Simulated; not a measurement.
System: MgZn$_{3}$O$_{4}$, space group Cmmm (No. 65), 8 atoms in the cell.

```yaml
crystal:
  lattice:
    - [3.04609, -4.30994, 0.00000]
    - [3.04609, 4.30994, 0.00000]
    - [0.00000, 0.00000, 3.05403]
  atoms:
    - { symbol: Mg, position: [0.50000, 0.50000, 0.50000] }
    - { symbol: Zn, position: [0.00000, 0.50000, 0.00000] }
    - { symbol: Zn, position: [0.00000, 0.00000, 0.50000] }
    - { symbol: Zn, position: [0.50000, 0.00000, 0.00000] }
    - { symbol: O, position: [0.74503, 0.74503, 0.00000] }
    - { symbol: O, position: [0.74800, 0.25200, 0.50000] }
    - { symbol: O, position: [0.25200, 0.74800, 0.50000] }
    - { symbol: O, position: [0.25497, 0.25497, 0.00000] }
```

Method: DFT PBE, scalar-relativistic, plane waves, PAW, no spin polarisation, 6×6×10 k mesh, 420 eV cutoff, Gaussian smearing of 0.02 eV.

Predict the main features of the band structure and density of states. The path is Γ–Y–C0|Σ0–Γ–Z–A0|E0–T–Y|Γ–S–R–Z–T.

The material is gapped. The gap along this path is 1.19 eV and direct: both edges lie at Γ. The top valence level at Γ is a single band, not degenerate (spin aside). The next level lies only 0.07 eV lower. The direct gaps are 4.56 eV at S and 1.19 eV at Γ. By projected weight, the top eV of the valence band is O 2p (80 %) and Zn 3d (15 %).

The structure is an invented one, so it need not be a known or stable phase.

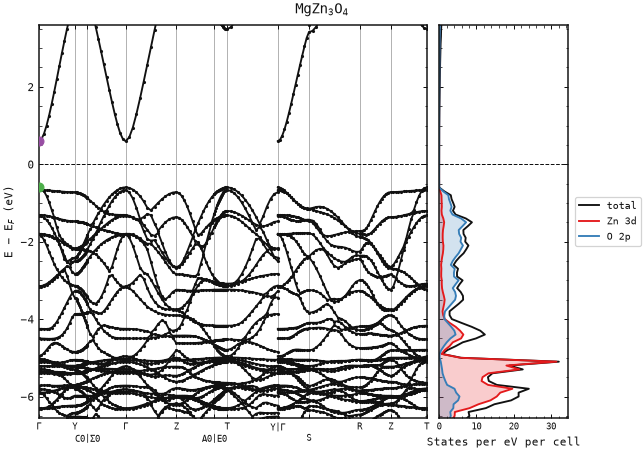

Band structure and density of states. Energies are counted from the Fermi level. The partial curves are projected on Löwdin-orthogonalised atomic shells.

The PBE single point behind this (8 atoms in its input) took 69 s of wall time on one thread of Intel Xeon 6975P-C (Granite Rapids), with a peak memory of 0.78 GiB. Launch command: `dft run input.yaml --threads 1 --pin off --max-ram 2560MiB --backend cpu --events-out ev --progress --plain --runs-dir out`. The host was shared, so the time is rough. The program was a development build.
